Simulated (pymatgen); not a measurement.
# Powder pattern of LiCoO₂

LiCoO₂ is hexagonal, space group P6₃mc (No. 186). This is a computed pattern, not a measured one: kinematic X-ray intensities for Co Kα₁ radiation (1.7890 Å) from 0° to 125°, with the atoms at rest and neutral spherical atoms. Lines under 0.5 % of the strongest are left out.

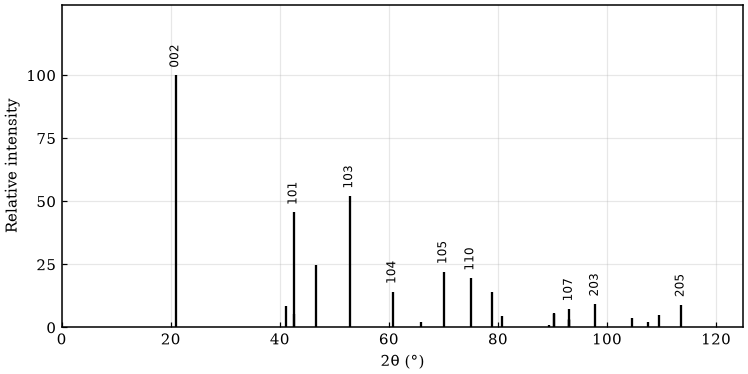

## Read from the plot

1. What d belongs to the highest line, at 2θ = 20.91°?
2. Where would the line at 52.79° stand with Mo Kα radiation (0.71073 Å)?
3. (110) stands at 75.00° and (002) at 20.91°. What are a and c of this hexagonal cell?

## Answers

1. d = λ / (2 sin θ) = 1.7890 / (2 × sin 10.455°) = 4.929 Å; the planes are (002).
2. The spacing stays at 2.012 Å, so sin θ = 0.71073 / (2 × 2.012) = 0.1766 and 2θ = 20.3°.
3. (110) gives a = d√(4(h² + hk + k²)/3) = 1.469 × 2.000 = 2.94 Å; (002) gives c = 2d = 2 × 4.930 = 9.86 Å.

Cost of the run (pymatgen, X-ray powder pattern, LiCoO2): 1.2 s of wall time on 1 thread of Arm Neoverse V2, shared host.
